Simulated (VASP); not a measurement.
# InAs: density of states

InAs, cubic, space group F4̄3m (No. 216), with a = 6.031 Å. Computed with LDA in VASP (10 × 10 × 10 k-points). The cell was relaxed with LDA. Zero is the Fermi level.

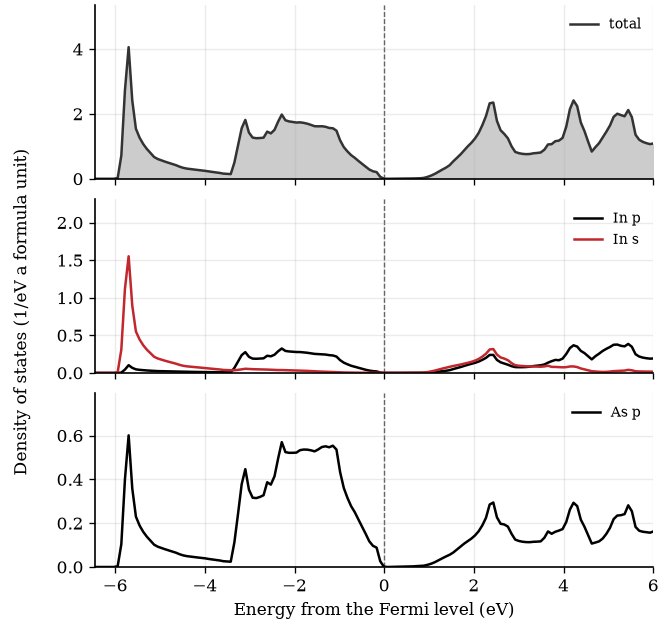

At the Fermi level there are 0.00025 states per eV and formula unit. That is little: over the 2 eV below, the mean is 1.1, so the Fermi level sits in a dip. The filled states reach without a break from zero down to about −5.9 eV and hold 6 electrons a formula unit. The run's other 12 electrons a formula unit lie deeper. What lies between the atoms' spheres is in the total alone. The run leaves out spin–orbit coupling, which for In splits and shifts bands noticeably.

Cost of the run (VASP, SCF and DOS, LDA, InAs, 2 atoms, k-mesh 10×10×10, cutoff 400 eV): 9.6 s of wall time on 2 MPI ranks of Intel Xeon 6975P-C (Granite Rapids), shared host.
